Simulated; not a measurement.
# A hop: V_O in NbPO₅

An O vacancy in NbPO₅ (P4/n), in a supercell of 56 atoms with charge +2. A path for an O atom between two relaxed sites was found by the nudged elastic band method with five images, the highest of which climbs to the saddle (PBEsol). Points are images; the line only guides the eye.

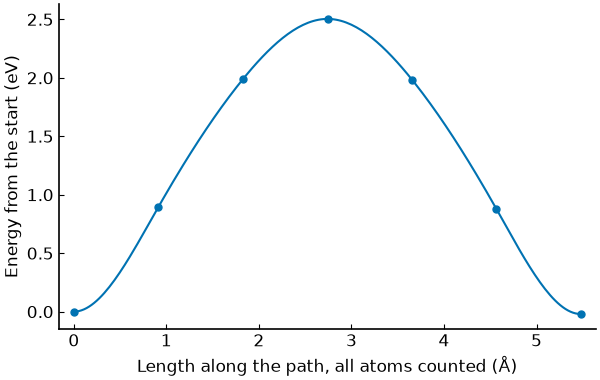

The barrier is 2.50 eV forwards and 2.52 eV back; the end lies 0.02 eV below the start. At the highest image the moving O atom is 1.49 Å from its nearest neighbour, a P atom, against 1.52 Å at the start. With an assumed attempt frequency of 10¹³ per second, that means practically no hops at 600 K. No image-charge correction is applied; it largely cancels along a path at fixed charge. The host's structure is taken as given; whether NbPO₅ has it at room conditions isn't tested.

Unless a measurement is named, the values are calculated.

Run time: 23 min on 4 threads of Arm Neoverse V1, shared host (nudged elastic band, PBEsol, Nb8P8O39, 55 atoms, charge +2, k-mesh 1×1×1, cutoff 420 eV).
